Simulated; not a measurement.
**AlGaH (quartet): correlated methods under varied settings at distance Ga2–H3 = 2.516 Å**

What do other methods and options give for AlGaH (quartet) at this geometry, and how long do they take?

Program: an electronic-structure code, Gaussian basis. Level of theory: the settings change from run to run. These are calculated values, not measurements.

23 further runs of the same task are left out: 2 for a known fault of the program, 17 that didn't finish, 4 set aside as unsound or not needed.

## (1) What is computed

The geometry derives from a PBE0/def2-TZVP stationary point (not a proven minimum). One bond is set to the value named and the two fragments are kept rigid. No spin-orbit coupling is included. The filled d shell of Ga may be among the frozen orbitals whatever the setting's name suggests; the logs give the count.

3 atoms, charge 0, spin multiplicity 4.

Atoms are counted from 1 here; the program's logs count them from 0.

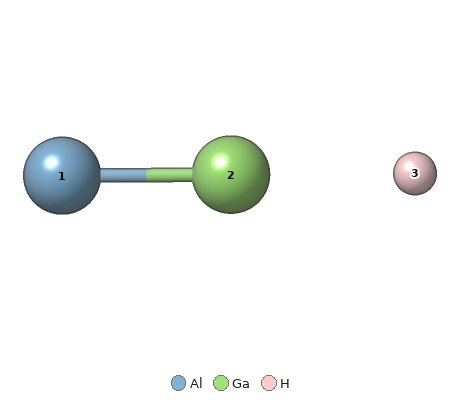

The structure; aluminium light blue, gallium green, hydrogen pink; atoms are numbered from 1 in the order of the file.

## (2) MRCISD+Q(relaxed)(5,8)/6-31G

in.yaml

```yaml
crystal:
  periodic: [false, false, false]
  atoms:
    - {symbol: Al, position_ang: [0.000000, 0.000000, 2.377600]}
    - {symbol: Ga, position_ang: [0.000000, 0.000000, 0.069200]}
    - {symbol: H, position_ang: [0.000000, 0.000000, -2.446800]}
basis:
  gaussian: {orbitals: 6-31G, point_charges: [{charge: 1.00, position_ang: [2.671, 0.515, -0.159]}]}
magnetization: {spin_polarized: false, initial_magnetization: 3}
correlation: {method: fic_mrcisd_q_relaxed, electrons: outside_noble_gas, active_space: {window: {electrons: 5, orbitals: 8}}}
scf: {lower_state_search: light}
```

Run with:

```
$ dft run in.yaml --threads 1 --pin off --events-out ev --progress --plain --max-ram 2393MiB
```

What it wrote, cut to the lines that bear on the results:

```text
Functional definition: HF
  name "HF"
  cite "Fock, Z. Phys. 61, 126 (1930) doi:10.1007/BF01340294"
  parent pbe
[...]
420 factors; integrals over basis functions are off by at most 2.9e-4 eV
[...]
mean field -58920.64494278 eV, -2165.2937637998 hartree, gradient 1.6e-6 eV, S^2 3.750000; 9 other end points of the search recorded, 0 dependent functions left out
reference -58920.64494278 eV, -2165.2937637998 hartree; 24, 21 occupied and 20, 23 virtual orbitals, 420 factors
state -58921.93355156 eV, -2165.3411192989 hartree
contracted CI cycle   1: correlation 0.00000000 eV, 0.0000000000 hartree, residual 5.53e0 eV
contracted CI cycle   2: correlation -1.00007614 eV, -0.0367521201 hartree, residual 1.36e0 eV
contracted CI cycle   3: correlation -1.06017190 eV, -0.0389605985 hartree, residual 5.12e-1 eV
contracted CI cycle   4: correlation -1.06817063 eV, -0.0392545465 hartree, residual 2.75e-1 eV
contracted CI cycle   5: correlation -1.07087142 eV, -0.0393537987 hartree, residual 1.39e-1 eV
contracted CI cycle   6: correlation -1.07166099 eV, -0.0393828149 hartree, residual 8.31e-2 eV
contracted CI cycle   7: correlation -1.07197143 eV, -0.0393942234 hartree, residual 5.57e-2 eV
contracted CI cycle   8: correlation -1.07208741 eV, -0.0393984855 hartree, residual 3.48e-2 eV
contracted CI cycle   9: correlation -1.07213237 eV, -0.0394001379 hartree, residual 2.04e-2 eV
contracted CI cycle  10: correlation -1.07215080 eV, -0.0394008152 hartree, residual 1.21e-2 eV
contracted CI cycle  11: correlation -1.07215679 eV, -0.0394010354 hartree, residual 6.49e-3 eV
contracted CI cycle  12: correlation -1.07215838 eV, -0.0394010936 hartree, residual 3.34e-3 eV
contracted CI cycle  13: correlation -1.07215878 eV, -0.0394011085 hartree, residual 1.55e-3 eV
contracted CI cycle  14: correlation -1.07215886 eV, -0.0394011115 hartree, residual 7.33e-4 eV
state -58921.93355156 eV, -2165.3411192989 hartree; corrected -58923.06257263 eV, -2165.3826100580 hartree
Total energy: -58923.06257263 eV, -2165.3826100580 hartree
```

Wall time 7 s (1 thread of Arm Neoverse V2, shared host); peak memory 0.27 GiB.

From the report: 560 determinants; active occupations 1.85, 1.01, 0.98, 0.97, 0.11, 0.04, 0.03, 0.01.

## (3) MP2 on ROHF/6-31G

in.yaml

```yaml
crystal:
  periodic: [false, false, false]
  atoms:
    - {symbol: Al, position_ang: [0.000000, 0.000000, 2.377600]}
    - {symbol: Ga, position_ang: [0.000000, 0.000000, 0.069200]}
    - {symbol: H, position_ang: [0.000000, 0.000000, -2.446800]}
basis:
  gaussian: {orbitals: 6-31G}
magnetization: {spin_polarized: false, initial_magnetization: 3}
correlation: {method: mp2, electrons: outside_noble_gas}
```

Same command.

What it wrote, cut to the lines that bear on the results:

```text
Functional definition: HF
  name "HF"
  cite "Fock, Z. Phys. 61, 126 (1930) doi:10.1007/BF01340294"
  parent pbe
[...]
420 factors; integrals over basis functions are off by at most 2.9e-4 eV
[...]
mean field -58919.27042168 eV, -2165.2432510807 hartree, gradient 2.4e-6 eV, S^2 3.750000; 14 other end points of the search recorded, 0 dependent functions left out
[...]
19 core orbitals not correlated: weight in the atoms' cores, before any rotation towards them, 0.997 or more for the frozen orbitals, at most 0.001 for the correlated occupied ones
reference -58919.27042168 eV, -2165.2432510807 hartree; 5, 2 occupied and 20, 23 virtual orbitals, 420 factors
second order -1.71659636 eV of doubles, -0.06039115 eV of singles
Total energy: -58921.04740919 eV, -2165.3085541675 hartree
```

It took 3.5 s on 1 thread of Arm Neoverse V2, shared host.

## (4) MP2 on ROHF/6-31G

in.yaml: that of step 3 with these lines changed.

```diff
@@ -7,4 +7,5 @@
 basis:
-  gaussian: {orbitals: 6-31G}
+  gaussian: {orbitals: 6-31G, point_charges: [{charge: 1.00, position_ang: [4.185, 0.814, 0.670]}]}
 magnetization: {spin_polarized: false, initial_magnetization: 3}
-correlation: {method: mp2, electrons: outside_noble_gas}
+correlation: {method: mp2, electrons: all}
+output: {forces: true}
```

Launched as before.

What it wrote, cut to the lines that bear on the results:

```text
Functional definition: HF
  name "HF"
  cite "Fock, Z. Phys. 61, 126 (1930) doi:10.1007/BF01340294"
  parent pbe
[...]
420 factors; integrals over basis functions are off by at most 2.9e-4 eV
[...]
mean field -58919.59371472 eV, -2165.2551318810 hartree, gradient 1.7e-6 eV, S^2 3.750000; 11 other end points of the search recorded, 0 dependent functions left out
[...]
reference -58919.59371472 eV, -2165.2551318810 hartree; 24, 21 occupied and 20, 23 virtual orbitals, 420 factors
second order -7.73524438 eV of doubles, -0.05379944 eV of singles
[...]
Total energy: -58927.38275854 eV, -2165.5413739618 hartree
Atom 0 at     0.000000     0.000000     2.377600 Å, force     0.025374     0.004935     1.838813 eV/Å
Atom 1 at     0.000000     0.000000     0.069200 Å, force     0.221165     0.043017    -2.027053 eV/Å
Atom 2 at     0.000000     0.000000    -2.446800 Å, force    -0.028058    -0.005457     0.188741 eV/Å
Dipole moment:    -0.466158    -0.090670     0.142454 e Å
```

Wall time 3.3 s (1 thread of Arm Neoverse V2, shared host).

## (5) CCSD on ROHF/def2-SVPD

in.yaml

```yaml
crystal:
  periodic: [false, false, false]
  atoms:
    - {symbol: Al, position_ang: [0.000000, 0.000000, 2.377600]}
    - {symbol: Ga, position_ang: [0.000000, 0.000000, 0.069200]}
    - {symbol: H, position_ang: [0.000000, 0.000000, -2.446800]}
basis:
  gaussian: {orbitals: def2-SVPD}
magnetization: {spin_polarized: false, initial_magnetization: 3}
correlation: {method: ccsd, electrons: outside_noble_gas}
```

The command is unchanged.

What it wrote, cut to the lines that bear on the results:

```text
Functional definition: HF
  name "HF"
  cite "Fock, Z. Phys. 61, 126 (1930) doi:10.1007/BF01340294"
  parent pbe
[...]
652 factors; integrals over basis functions are off by at most 5.6e-4 eV
[...]
mean field -58919.92866379 eV, -2165.2674410323 hartree, gradient 1.7e-6 eV, S^2 3.750000; 21 other end points of the search recorded, 0 dependent functions left out
[...]
determinant -58919.92866379 eV, -2165.2674410323 hartree, with singles and doubles -58923.43802683 eV, -2165.3964077452 hartree
determinant -58919.74348890 eV, -2165.2606359805 hartree, with singles and doubles -58923.38464907 eV, -2165.3944461489 hartree
determinant -58919.52274436 eV, -2165.2525237682 hartree, with singles and doubles -58923.49766412 eV, -2165.3985993753 hartree
determinant -58919.34130542 eV, -2165.2458560101 hartree, with singles and doubles -58922.50026624 eV, -2165.3619456793 hartree
[...]
determinant -58919.92866379 eV, -2165.2674410323 hartree, with singles and doubles -58923.46477139 eV, -2165.3973905898 hartree
determinant -58919.74348890 eV, -2165.2606359805 hartree, with singles and doubles -58923.41124617 eV, -2165.3954235740 hartree
determinant -58919.52274436 eV, -2165.2525237682 hartree, with singles and doubles -58923.46088273 eV, -2165.3972476841 hartree
[...]
19 core orbitals not correlated: weight in the atoms' cores, before any rotation towards them, 0.999 or more for the frozen orbitals, at most 0.000 for the correlated occupied ones
reference -58919.52274436 eV, -2165.2525237683 hartree; 5, 2 occupied and 46, 49 virtual orbitals, 652 factors
second order -2.98651581 eV of doubles, -0.21259693 eV of singles
cycle   1  -3.62618949 eV  change   -4.3e-1 eV  update   9.5e-2
[...]
cycle  15  -3.93813846 eV  change    1.5e-6 eV  update   7.2e-6
WARN: the results are in doubt because among natural orbitals full CI differs from the method by -0.112 eV
Total energy: -58923.46088281 eV, -2165.3972476871 hartree
In doubt: among natural orbitals full CI differs from the method by -0.112 eV
```

Run time: 31 s. Hardware: 1 thread of Arm Neoverse V2, shared host.

From the report: correlation -3.9381 eV; T1 0.051; largest double amplitude 0.17. Mind the lines of doubt at the end of the log.

## (6) CCSD(T) on UHF/6-31G*

in.yaml

```yaml
crystal:
  periodic: [false, false, false]
  atoms:
    - {symbol: Al, position_ang: [0.000000, 0.000000, 2.377600]}
    - {symbol: Ga, position_ang: [0.000000, 0.000000, 0.069200]}
    - {symbol: H, position_ang: [0.000000, 0.000000, -2.446800]}
basis:
  gaussian: {orbitals: "6-31G*"}
magnetization: {spin_polarized: true, initial_magnetization: 3}
correlation: {method: ccsd_t, electrons: valence, diis_vectors: 4}
accuracy: high
output: {forces: true}
```

The command is unchanged.

What it wrote, cut to the lines that bear on the results:

```text
Functional definition: HF
  name "HF"
  cite "Fock, Z. Phys. 61, 126 (1930) doi:10.1007/BF01340294"
  parent pbe
[...]
924 factors; integrals over basis functions are off by at most 4.7e-9 eV
[...]
mean field -58921.33555826 eV, -2165.3191434505 hartree, gradient 2.2e-8 eV, S^2 4.133149; 26 other end points of the search recorded, 0 dependent functions left out
determinant -58921.33555826 eV, -2165.3191434505 hartree, with singles and doubles -58928.83513031 eV, -2165.5947476399 hartree
determinant -58920.88472695 eV, -2165.3025757051 hartree, with singles and doubles -58928.27328987 eV, -2165.5741003844 hartree
determinant -58920.37585536 eV, -2165.2838750194 hartree, with singles and doubles -58927.93360255 eV, -2165.5616171057 hartree
determinant -58919.21225206 eV, -2165.2411133869 hartree, with singles and doubles -58926.40538011 eV, -2165.5054559668 hartree
[...]
14 core orbitals not correlated: weight in the atoms' cores, before any rotation towards them, 1.000 or more for the frozen orbitals, at most 0.000 for the correlated occupied ones
reference -58921.33555826 eV, -2165.3191434505 hartree; 10, 7 occupied and 32, 35 virtual orbitals, 924 factors
second order -7.17812741 eV of doubles, -0.00000000 eV of singles
cycle   1  -7.49660432 eV  change    3.0e-3 eV  update   6.0e-3
[...]
cycle  40  -7.51468533 eV  change   9.0e-10 eV  update  5.8e-10
perturbative correction -0.29903703 eV, -0.0109894083 hartree
[...]
Total energy: -58929.14928062 eV, -2165.6062924509 hartree
Atom 0 at     0.000000     0.000000     2.377600 Å, force     0.000000     0.000000     1.086099 eV/Å
Atom 1 at     0.000000     0.000000     0.069200 Å, force    -0.000000    -0.000000    -2.002357 eV/Å
Atom 2 at     0.000000     0.000000    -2.446800 Å, force     0.000000     0.000000     0.916258 eV/Å
Dipole moment:     0.000000     0.000000     0.157832 e Å
```

It took 52 s on 1 thread of Arm Neoverse V2, shared host; peak memory 0.27 GiB.

From the report: ⟨S²⟩ of the determinant 4.133 (pure quartet: 3.75); correlation -7.8137 eV; T1 0.047; largest double amplitude 0.13.

## (7) All runs side by side

Where basis and cores are those of an earlier FCI/6-31G run (-58922.0274 eV), and the state is the same kind, the miss against it is given. † marks a result that the program doubts.

| level | correlated | functions | energy (eV) | from FCI (meV) | time |
| --- | --- | --- | --- | --- | --- |
| MRCISD+Q(relaxed)(5,8)/6-31G (beside a point charge) | outside noble gas | 44 | -58923.0626 |  | 7 s |
| MP2 on ROHF/6-31G | outside noble gas | 44 | -58921.0474 | 980.0 | 3.5 s |
| MP2 on ROHF/6-31G (beside a point charge) | all | 44 | -58927.3828 |  | 3.3 s |
| CCSD on ROHF/def2-SVPD † | outside noble gas | 70 | -58923.4609 |  | 31 s |
| CCSD(T) on UHF/6-31G* | valence | 56 | -58929.1493 |  | 52 s |

## (8) Summary of results

```
quantity                                             value
    runs                                                 5
quickest  MP2 on ROHF/6-31G (beside a point charge), 3.3 s
 slowest                       CCSD(T) on UHF/6-31G*, 52 s
```

Total energies in different bases, with other cores or another treatment of relativity can't be set against each other. CCSD(T) on UHF/6-31G* took 15 times as long as MP2 on ROHF/6-31G (beside a point charge); the jobs differ in more than the method.
